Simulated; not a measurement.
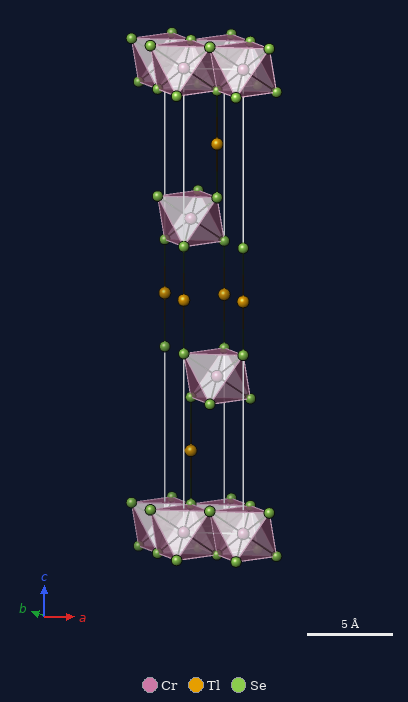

*The input geometry (polyhedral view of the cell 3 times as large as that of the calculation, set on its symmetry axes, seen slightly off an axis; polyhedra are completed across the faces of the cell).*

**Run report: TlCrSe₂, single-point calculation**

TlCrSe₂ (R-3m, 4 atoms in the cell), computed with DFT PBE, scalar-relativistic, plane waves, PAW; levels and slopes on a dense k mesh at the converged density, spin-polarised.

The structure derives from a Materials Project entry.

Input:
```yaml
crystal:
  lattice:
    - [1.79447313, 1.03603954, 9.223412]
    - [-1.79447313, 1.03603954, 9.223412]
    - [0.0, -2.07207909, 9.223412]
  atoms:
    - { symbol: Cr, position: [0.0, 0.0, 0.0], spin: 3.0 }
    - { symbol: Tl, position: [0.5, 0.5, 0.5] }
    - { symbol: Se, position: [0.38463233, 0.38463233, 0.38463233] }
    - { symbol: Se, position: [0.61536767, 0.61536767, 0.61536767] }
basis:
  ecutwfc: 420
kpoints:
  mp_grid: { grid: [12, 12, 12] }
hamiltonian:
  xc: pbe
scf:
  occupations: { method: gaussian, width: 0.05 }
output:
  forces: true
  eigenvalues: true
  eigenstates:
    nscf_kmesh: { grid: [18, 18, 18] }
    top_band: c6
    de_dk: true
    localisation: true
  stress: true
  populations: true
checkpoint:
  write: ck
  compress: false
  write_wavefunctions: false
  write_every: 100000
magnetization:
  spin_polarized: true
```

Launch command:
```bash
dft run input.yaml --threads 1 --pin off --max-ram 3072MiB --backend cpu --events-out ev --progress --plain --runs-dir out
```

The program's output:
```
basis.fft_grid_basis auto: the FFT boxes are laid along the combinations [[1, 0, -1], [0, 1, -1], [0, 0, 1]] of the cell's own vectors, 3.589, 3.589 and 9.453 Å long. The dense box has 24×24×64 points. Along the cell's own vectors, as sized, it would have 64×64×64, 7.11 times as many. Of the 12 symmetry operations that the crystal satisfies within crystal.symmetry.tolerance (time reversal apart; of a slab, those that keep its plane) the dense box along the cell's own vectors carries 12, and the one as laid loses 8 of those. basis.fft_grid_basis: typed keeps the cell's own vectors: state it where this run's energies or levels are differenced outside the engine with another run's, or held beside a run that keeps those vectors.
Engine: dft, x86_64-unknown-linux-gnu
Pseudopotentials: kind: paw
Pseudopotential: Cr, paw, valence charge 14, recommended cutoff 420 eV (normal), Cr.paw
Pseudopotential: Tl, paw, valence charge 13, recommended cutoff 420 eV (normal), Tl.paw
Pseudopotential: Se, paw, valence charge 16, recommended cutoff 420 eV (normal), Se.paw
Functional definition: PBE
  parameter kappa = 0.804
  parameter beta = 0.06672455060314922
  exchange = pbe_x(kappa = kappa, mu = beta*pi^2/3)
  correlation = pbe_c(beta = beta)
Crystal: 4 atoms, lattice volume = 102.886 Å³
Basis set: ecut = 420 eV, 1969 PW (Γ), FFT grids on a1−a3, a2−a3, a3, exchange–correlation on 48×48×128 points (8 copies of the dense FFT grid, shifted against one another)
Bands: 38, of which v1, the nominal top of the filled ones, is band 30 counted from 1 (29 counted from 0)
Symmetry: 12 space group operations
Space group: R-3m (ITA 166), of the structure as read, at distance tolerance 4.7e-5 Å
Magnetic group: BNS 166.97 (UNI 1327), of the structure as read, at distance tolerance 4.7e-5 Å
k-points: 189 of 1728
Non-local potential: Cr, projectors of the file, l = 0: 3, l = 1: 2, l = 2: 3, l = 3: 1
Non-local potential: Tl, projectors of the file, l = 0: 2, l = 1: 2, l = 2: 2, l = 3: 1
Non-local potential: Se, projectors of the file, l = 0: 2, l = 1: 2, l = 2: 3, l = 3: 1
PAW form: soft (Blöchl's): semilocal exchange-correlation on the pseudo side does not see the compensation charge
PAW one-centre angular grid: Cr, 590 points (default); XC on 64 Gauss nodes
PAW one-centre angular grid: Tl, 590 points (default); XC on 64 Gauss nodes
PAW one-centre angular grid: Se, 590 points (default); XC on 64 Gauss nodes
Initial density: superposition of atomic densities (chi_scale 0.1, normalization cell, long waves <1 % of neutral atoms (reshape's long-wave potential 1.00 eV rms, cloud 2.65 Å wide))
Starting moments: Σ|m| = 3 μB on 1 of 4 sites
Initial wavefunctions: pseudopotential atomic-orbital guess
Functional: x = pbe(κ = 0.804, μ = 0.2195149727645171), c = pbe(β = 0.06672455060314922)
SCF iter   1: F=—  HF=-25764.688107 eV  |F-HF|=—  |Δ(HF+E_count)|=         —  Δρ=3.84e-2 (↑3.84e-2 ↓2.56e-2)  dr2=2.34e1  dr2_m=2.14e-1  M=1.905 μB ∫|m|=2.676 μB  β_m=0.30  ethr=3.10e-3  ⟨swp⟩=6.3  Hψ=52162  notcnv=0  defer=2
Mixer restart at iter 1: flushing history
preconditioner: auto → Kerker (q_TF=auto, 2.487 Å⁻¹)  [metal: Δε(μ)=0.000 eV  Ē_g=11.139 eV  σ=0.050 eV  W_gap=0.00  n_scr=30 (ndim 8)  ℏωp=20.4 eV  f_vac=0.050  D(μ)=3.11/eV (n_scr^D=30)]
spin=Collinear: Kerker preconditioning applied to the charge; magnetization (m = ρ↑ − ρ↓) channel mixes plain (no charge-response kernel on spin).
SCF iter   2: F=—  HF=-25763.409305 eV  |F-HF|=—  |Δ(HF+E_count)|=    1.28e0  Δρ=2.36e-2 (↑2.36e-2 ↓1.89e-2)  dr2=1.28e1  dr2_m=5.77e-2  M=2.177 μB ∫|m|=2.964 μB  β_m=0.56  ethr=3.10e-3  ⟨swp⟩=2.0  Hψ=19798  notcnv=0  defer=800
SCF iter   3: F=—  HF=-25761.874334 eV  |F-HF|=—  |Δ(HF+E_count)|=    1.53e0  Δρ=8.16e-3 (↑6.52e-3 ↓8.16e-3)  dr2=1.59e0  dr2_m=5.75e-3  M=2.348 μB ∫|m|=3.237 μB  β_m=0.60  ethr=3.10e-3  ⟨swp⟩=2.8  Hψ=23071  notcnv=0  defer=832
SCF iter   4: F=—  HF=-25761.684563 eV  |F-HF|=—  |Δ(HF+E_count)|=   1.90e-1  Δρ=1.01e-2 (↑1.01e-2 ↓3.47e-3)  dr2=1.08e-1  dr2_m=2.73e-2  M=2.592 μB ∫|m|=3.463 μB  β_m=0.65  ethr=2.69e-3  ⟨swp⟩=2.0  Hψ=19504  notcnv=0  defer=1002
SCF iter   5: F=—  HF=-25761.698385 eV  |F-HF|=—  |Δ(HF+E_count)|=         —  Δρ=1.98e-3 (↑1.98e-3 ↓1.43e-3)  dr2=1.72e-2  dr2_m=4.46e-4  M=2.577 μB ∫|m|=3.416 μB  β_m=0.65  ethr=1.83e-4  ⟨swp⟩=2.5  Hψ=25646  notcnv=0  defer=1014
Mixer restart at iter 5: flushing history
SCF iter   6: F=—  HF=-25761.698169 eV  |F-HF|=—  |Δ(HF+E_count)|=   2.16e-4  Δρ=1.29e-3 (↑1.29e-3 ↓9.13e-4)  dr2=9.10e-3  dr2_m=1.17e-4  M=2.582 μB ∫|m|=3.414 μB  β_m=0.83  ethr=2.91e-5  ⟨swp⟩=2.2  Hψ=25426  notcnv=0  defer=1013
SCF iter   7: F=—  HF=-25761.698747 eV  |F-HF|=—  |Δ(HF+E_count)|=   5.78e-4  Δρ=1.71e-3 (↑1.71e-3 ↓5.57e-4)  dr2=6.72e-3  dr2_m=5.85e-4  M=2.562 μB ∫|m|=3.393 μB  β_m=0.69  ethr=1.54e-5  ⟨swp⟩=2.0  Hψ=27046  notcnv=0  defer=1013
SCF iter   8: F=—  HF=-25761.698296 eV  |F-HF|=—  |Δ(HF+E_count)|=   4.52e-4  Δρ=3.29e-4 (↑3.29e-4 ↓3.01e-4)  dr2=1.42e-3  dr2_m=1.53e-5  M=2.568 μB ∫|m|=3.397 μB  β_m=0.84  ethr=1.14e-5  ⟨swp⟩=2.5  Hψ=22419  notcnv=0  defer=1013
SCF iter   9: F=—  HF=-25761.698546 eV  |F-HF|=—  |Δ(HF+E_count)|=   2.50e-4  Δρ=4.53e-4 (↑4.53e-4 ↓1.92e-4)  dr2=8.24e-4  dr2_m=3.26e-5  M=2.555 μB ∫|m|=3.385 μB  β_m=0.77  ethr=2.40e-6  ⟨swp⟩=2.1  Hψ=17647  notcnv=0  defer=1013
SCF iter  10: F=—  HF=-25761.698617 eV  |F-HF|=—  |Δ(HF+E_count)|=   7.07e-5  Δρ=3.15e-4 (↑3.15e-4 ↓9.29e-5)  dr2=1.78e-4  dr2_m=3.17e-5  M=2.553 μB ∫|m|=3.384 μB  β_m=0.89  ethr=1.40e-6  ⟨swp⟩=2.3  Hψ=21327  notcnv=0  defer=1013
SCF iter  11: F=—  HF=-25761.698674 eV  |F-HF|=—  |Δ(HF+E_count)|=   5.77e-5  Δρ=1.82e-4 (↑1.82e-4 ↓6.34e-5)  dr2=9.48e-5  dr2_m=1.13e-5  M=2.546 μB ∫|m|=3.383 μB  β_m=0.94  ethr=3.02e-7  ⟨swp⟩=1.2  Hψ=14425  notcnv=0  defer=1013
SCF iter  12: F=—  HF=-25761.698791 eV  |F-HF|=—  |Δ(HF+E_count)|=   1.16e-4  Δρ=8.56e-5 (↑8.27e-5 ↓8.56e-5)  dr2=2.52e-5  dr2_m=5.56e-6  M=2.521 μB ∫|m|=3.388 μB  β_m=0.97  ethr=1.61e-7  ⟨swp⟩=2.0  Hψ=19367  notcnv=0  defer=1013
SCF iter  13: F=—  HF=-25761.698848 eV  |F-HF|=—  |Δ(HF+E_count)|=   5.75e-5  Δρ=7.25e-5 (↑6.24e-5 ↓7.25e-5)  dr2=1.87e-5  dr2_m=3.66e-6  M=2.510 μB ∫|m|=3.395 μB  β_m=0.45  ethr=4.26e-8  ⟨swp⟩=2.0  Hψ=19325  notcnv=0  defer=1013
SCF iter  14: F=—  HF=-25761.698894 eV  |F-HF|=—  |Δ(HF+E_count)|=   4.54e-5  Δρ=4.17e-5 (↑4.05e-5 ↓4.17e-5)  dr2=1.03e-6  dr2_m=1.44e-6  M=2.498 μB ∫|m|=3.404 μB  β_m=0.65  ethr=3.16e-8  ⟨swp⟩=2.0  Hψ=19402  notcnv=0  defer=1013
SCF iter  15: F=—  HF=-25761.698918 eV  |F-HF|=—  |Δ(HF+E_count)|=   2.45e-5  Δρ=4.57e-5 (↑4.57e-5 ↓1.88e-5)  dr2=8.82e-6  dr2_m=5.95e-7  M=2.477 μB ∫|m|=3.420 μB  β_m=0.78  ethr=1.74e-9  ⟨swp⟩=3.0  Hψ=27919  notcnv=0  defer=1013
SCF iter  16: F=—  HF=-25761.698919 eV  |F-HF|=—  |Δ(HF+E_count)|=   9.35e-7  Δρ=2.21e-5 (↑2.21e-5 ↓1.64e-5)  dr2=8.05e-7  dr2_m=3.06e-7  M=2.489 μB ∫|m|=3.411 μB  β_m=0.87  ethr=1.74e-9  ⟨swp⟩=3.0  Hψ=24473  notcnv=0  defer=1012
SCF iter  17: F=—  HF=-25761.698924 eV  |F-HF|=—  |Δ(HF+E_count)|=   4.55e-6  Δρ=1.45e-5 (↑1.45e-5 ↓5.14e-6)  dr2=5.58e-7  dr2_m=6.28e-8  M=2.486 μB ∫|m|=3.414 μB  β_m=0.88  ethr=1.36e-9  ⟨swp⟩=2.2  Hψ=21369  notcnv=0  defer=1010
SCF iter  18: F=—  HF=-25761.698924 eV  |F-HF|=—  |Δ(HF+E_count)|=   3.41e-7  Δρ=5.67e-6 (↑5.67e-6 ↓4.22e-6)  dr2=4.52e-8  dr2_m=1.97e-8  M=2.485 μB ∫|m|=3.415 μB  β_m=0.94  ethr=9.45e-10  ⟨swp⟩=2.0  Hψ=18341  notcnv=0  defer=1010
SCF iter  19: F=—  HF=-25761.698924 eV  |F-HF|=—  |Δ(HF+E_count)|=   2.49e-7  Δρ=2.56e-6 (↑2.56e-6 ↓1.56e-6)  dr2=1.60e-8  dr2_m=3.68e-9  M=2.484 μB ∫|m|=3.416 μB  β_m=0.82  ethr=7.66e-11  ⟨swp⟩=2.2  Hψ=19999  notcnv=0  defer=1010
SCF iter  20: F=—  HF=-25761.698924 eV  |F-HF|=—  |Δ(HF+E_count)|=   5.42e-8  Δρ=4.69e-7 (↑4.69e-7 ↓2.09e-7)  dr2=7.33e-10  dr2_m=3.37e-11  M=2.483 μB ∫|m|=3.416 μB  β_m=0.83  ethr=2.72e-11  ⟨swp⟩=2.2  Hψ=25213  notcnv=0  defer=1010
SCF iter  21: F=—  HF=-25761.698924 eV  |F-HF|=—  |Δ(HF+E_count)|=  2.04e-10  Δρ=2.93e-7 (↑2.93e-7 ↓1.78e-7)  dr2=2.06e-10  dr2_m=4.04e-11  M=2.483 μB ∫|m|=3.416 μB  β_m=0.92  ethr=1.24e-12  ⟨swp⟩=2.0  Hψ=25163  notcnv=0  defer=1010
SCF iter  22: F=—  HF=-25761.698924 eV  |F-HF|=—  |Δ(HF+E_count)|=  6.11e-10  Δρ=8.95e-8 (↑8.95e-8 ↓4.98e-8)  dr2=2.65e-11  dr2_m=7.56e-13  M=2.483 μB ∫|m|=3.416 μB  β_m=0.96  ethr=1.00e-12  ⟨swp⟩=2.0  Hψ=19404  notcnv=0  defer=1010
SCF iter  23: F=—  HF=-25761.698924 eV  |F-HF|=—  |Δ(HF+E_count)|=  7.28e-12  Δρ=3.68e-8 (↑3.68e-8 ↓2.19e-8)  dr2=4.91e-12  dr2_m=5.38e-13  M=2.483 μB ∫|m|=3.416 μB  β_m=0.98  ethr=1.00e-12  ⟨swp⟩=1.0  Hψ=14364  notcnv=0  defer=1010
SCF iter  24: F=—  HF=-25761.698924 eV  |F-HF|=—  |Δ(HF+E_count)|=  1.46e-11  Δρ=5.51e-8 (↑5.51e-8 ↓1.67e-8)  dr2=1.09e-11  dr2_m=3.88e-13  M=2.483 μB ∫|m|=3.416 μB  β_m=0.88  ethr=1.00e-12  ⟨swp⟩=1.0  Hψ=14364  notcnv=0  defer=1010
SCF iter  25: F=-25761.698924 eV  HF=-25761.698924 eV  |F-HF|=1.46e-11  |Δ(HF+E_count)|=    0.00e0  Δρ=8.56e-9 (↑8.56e-9 ↓2.99e-9)  dr2=2.43e-13  dr2_m=9.14e-15  M=2.483 μB ∫|m|=3.416 μB  ethr=1.00e-12  ⟨swp⟩=9.4  Hψ=63850  notcnv=0
SCF 1 converged in 25 iterations: F = -25761.698924 eV  dr2 = 2.43e-13
  greatest PAW one-centre occupation: 1.000 electrons in one spin orbital (limit 2), on the Cr atom at site 0 (counted from 0), in its partial waves of l = 0
```

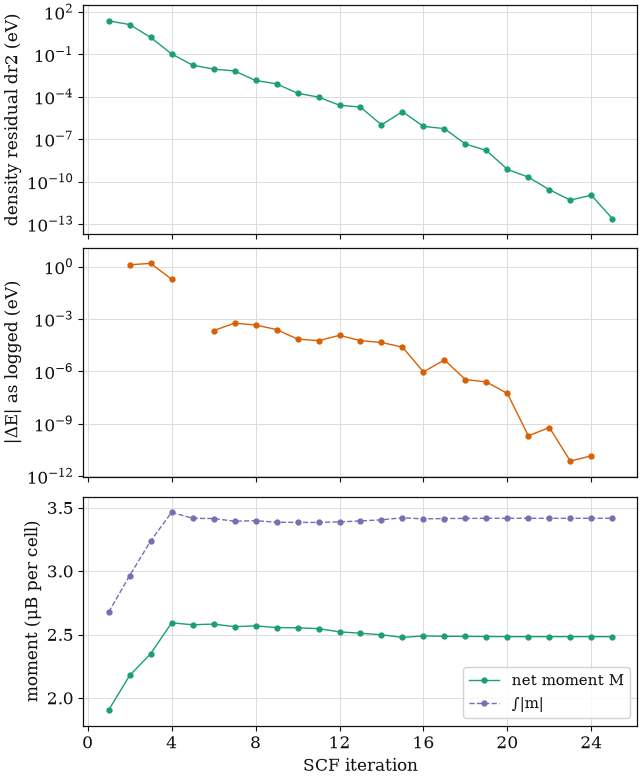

*Convergence of the self-consistent field: density residual dr2, size of the energy change and magnetic moment against the SCF iteration.*

The residual falls unevenly and jumps up by a factor of two or more 2 times on the way down. The net moment goes from 1.9 to 2.5 μB per cell.

```
NSCF: frozen V_eff on 580 k-points
SCF converged after 25 iterations
Magnetization: 2.4834 μB (30.7417 up, 28.2583 down)
Absolute magnetization: 3.3974 μB (∫|ρ↑−ρ↓|, with the PAW one-centre terms)
Spin contamination: 0.2910 ħ² per cell (⟨S²⟩ above its minimum at these occupations)
Per-site moments (μB) at R_I (Å): [(2.632643438579343, 1.0360539415064212), (-0.01842205376963893, 1.316803395463924), (-0.1446521785844107, 1.0360539415064216), (-0.14465217858441087, 1.0360539415064212)]
Free energy (F): -25761.698924 eV
Harris-Foulkes:  -25761.698924 eV  (|F-HF|=1.46e-11)
Internal energy: -25761.695027 eV  (E = F + TS)
E sigma→0 (E₀):  -25761.696976 eV
Entropy (-TS):   -0.003897 eV (-0.974 meV/atom)
Fermi energy:    8.377152 eV
--- Per-component energies (eV) ---
  E_band       = -1058.909807
  E_kinetic    = 910.575817
  E_local      = -9911.525022  (includes V_loc(G=0)·N_el)
  E_nonlocal   = -792.092483
  E_hartree    = 4662.390064
  E_xc         = -577.290956
  E_vxc        = -514.391982  (∫ρ·V_xc dr)
  E_paw        = -15183.544258  (= ΣΔE_a)
  E_vpaw       = -76.255449  (= ΣTr[D̂ρ^β])
  E_aug_tail   = -0.000779  (compensation charges beyond the density's cutoff)
  E_ewald      = -4870.207410
  E_smearing   = -0.003897  (= −TS)
  E_closure    = -0.000000  (closes the sum)
  Σ components = -25761.698924   (vs F -25761.698924, Δ=0.00e0)
--- Forces (eV/Å), atoms counted from 1 ---
  atom   1  Cr     0.00000000     0.00000000     0.00000000
  atom   2  Tl     0.00000000     0.00000000     0.00000000
  atom   3  Se    -0.00000000     0.00000000    -0.03032172
  atom   4  Se     0.00000000    -0.00000000     0.03032172
  max |Σ_I F_I| component: 3.47e-18 eV/Å
--- Stress (GPa, compression-positive) ---
       -0.329698      -0.000000      -0.000000
       -0.000000      -0.329698      -0.000000
       -0.000000      -0.000000      -0.072854
  P = ⅓ Tr σ = -0.2441 GPa (-2.441 kbar)
--- Band table (eV; the first three rows and the last of 378) ---
  k-point 0 ↑: bands = ["-64.1786", "-38.8775", "-38.8775", "-38.8755", "-38.8755", "-38.8677", "-38.8677", "-38.8670", "-38.8670", "-38.8632", "-38.8631", "-35.5346", "-35.5262", "-35.5262", "-5.3783", "-4.1888", "-3.1342", "-3.1071", "-3.1071", "-2.8595", "-2.8595", "0.6548", "4.1554", "5.5181", "5.5181", "6.0929", "7.1891", "7.1891", "7.8449", "8.7655", "8.7655", "11.0658", "11.0658", "11.4635", "13.9329", "14.4906", "16.6851", "16.6851"]
  k-point 1 ↑: bands = ["-64.1785", "-38.8774", "-38.8774", "-38.8756", "-38.8754", "-38.8678", "-38.8678", "-38.8670", "-38.8669", "-38.8631", "-38.8631", "-35.5342", "-35.5277", "-35.5265", "-5.3090", "-4.1571", "-3.1251", "-3.1026", "-3.0858", "-2.8725", "-2.8624", "0.7584", "4.2244", "5.2499", "5.5497", "6.3600", "7.0387", "7.0935", "7.6675", "8.6535", "8.7695", "10.5906", "10.9859", "11.5903", "14.4602", "14.8847", "15.6020", "16.4574"]
  k-point 2 ↑: bands = ["-64.1783", "-38.8771", "-38.8770", "-38.8758", "-38.8752", "-38.8680", "-38.8679", "-38.8670", "-38.8668", "-38.8630", "-38.8629", "-35.5333", "-35.5318", "-35.5274", "-5.1099", "-4.0697", "-3.1477", "-3.0440", "-3.0271", "-2.9077", "-2.8702", "1.0710", "4.4031", "4.8579", "5.6317", "6.3286", "6.7657", "6.8843", "7.4634", "8.5100", "8.7060", "9.8233", "10.8348", "11.8849", "13.4926", "15.0600", "15.7149", "15.7956"]
  k-point 188 ↓: bands = ["-61.3402", "-38.9086", "-38.9086", "-38.9078", "-38.9078", "-38.8929", "-38.8929", "-38.8922", "-38.8922", "-38.8850", "-38.8849", "-32.7682", "-32.7199", "-32.7199", "-5.4338", "-4.4205", "-3.1193", "-3.1193", "-3.1104", "-2.8625", "-2.8625", "0.8256", "3.6103", "6.2850", "6.2850", "7.6572", "8.5951", "8.5951", "9.3125", "9.7914", "9.7914", "11.0229", "11.9546", "11.9546", "14.2113", "15.8715", "16.8692", "16.8692"]
--- Löwdin populations: 4 sites ---
  site symbol       q [e]    m [muB]
     0     Cr     13.3799     2.9462
     1     Tl     12.9061    -0.0380
     2     Se     16.2769    -0.2262
     3     Se     16.2769    -0.2262
  spilling = 0.002714 (of n_electrons = 59.000000)
--- Fermi surface from the table of eigenstates, both spin states counted (twice the sheets' area in a run without spin) ---
  How far the three rows differ hints at the mesh's error and does not bound it.
  reading                E - E_F (eV)   area (Å⁻²)  resistivity times mean free path along x, y, z (Ω·m²), under one mean free path over the surface
  by tetrahedra               -0.0096       15.334  1.4913e-15  1.4913e-15  6.1146e-15
  by the states' slopes       -0.0144       14.843  1.5439e-15  1.5439e-15  6.2073e-15
  on every second point       -0.0027       15.232  1.4841e-15  1.4841e-15  6.7962e-15
```

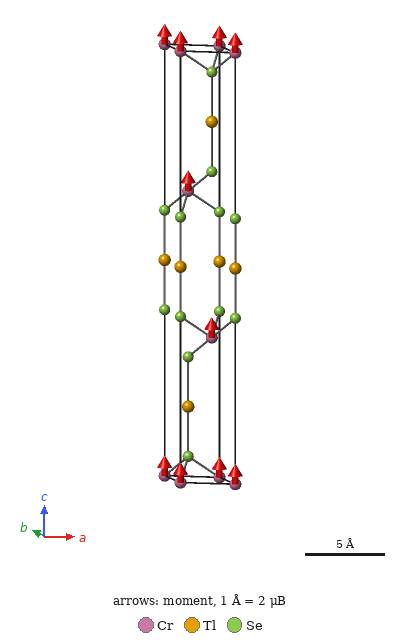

*Magnetic moments of the sites as red arrows (ball-and-stick view of the cell 3 times as large as that of the calculation, set on its symmetry axes, seen slightly off an axis); small moments hardly show. The run is collinear, so the axis drawn is arbitrary.*

Site moments: Cr1 (2.63 μB); Se3, Se4 (−0.14 μB). They are counted near the atoms and needn't add up to the moment of the cell. Atoms are counted from 1 in the order of the input.

Results in brief:

| quantity | value |
| --- | --- |
| outcome | converged |
| space group (tolerance 0.01 Å) | R-3m (166) |
| electrons treated | 59 |
| free energy | −25761.6989 eV |
| Fermi energy | 8.377 eV |
| net moment of the cell | 2.48 μB |
| integrated absolute moment | 3.40 μB |
| pressure | −0.24 GPa |
| largest force (length of the vector) | 0.030 eV/Å |
| hardware | 1 thread of Intel Xeon (Sapphire Rapids), 64 GiB of memory available, shared host |
| wall time | 4.3 min |
| peak memory | 2 GiB |

Notes:

Spin–orbit coupling is left out, which matters for Tl.
